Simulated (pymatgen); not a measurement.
# X-ray and neutron powder patterns of Cs₂AgBiI₆

Cs₂AgBiI₆ in the cubic space group Fm3̄m, a = 12.254 Å (computed by DFT). The two patterns below are simulations from the same structure, for Cu Kα₁ radiation (1.5406 Å) and neutrons of 1.494 Å (without magnetic scattering). The axis Q = 4π sin θ/λ doesn’t depend on the wavelength, so lines of the same planes stand at the same place.

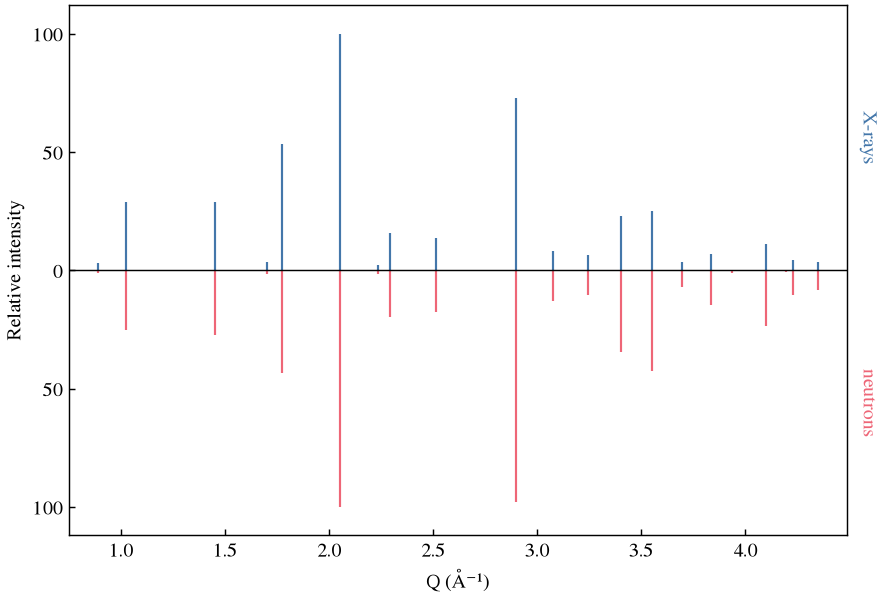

(400), at d = 3.063 Å, is the strongest line with both in the range shown. (440) goes from 73 % with X-rays to 98 % with neutrons. X-rays scatter from electrons, so Bi with 83 of them outweighs Ag with 47, and the atoms' scattering falls off towards high Q. Neutrons scatter from nuclei, without such a fall-off, and with scattering lengths that have nothing to do with the number of electrons: 8.5 fm for Bi, 5.4 fm for Cs, 5.3 fm for I and 5.9 fm for Ag. The X-ray pattern was computed with B factors of 0.6 to 0.7 Å², the neutron pattern with B factors of 1.0 to 1.2 Å². Both patterns are scaled to their strongest line in the range shown, and some weak lines are left out. The run says nothing on whether this crystal structure is the stable one.

Wall times of the underlying runs (pymatgen, Cs2AgBiI6), all on 1 thread of Arm Neoverse N1, shared host:

| run | wall time |
| --- | --- |
| X-ray powder pattern | 7.3 s |
| neutron powder pattern | 3.7 s |
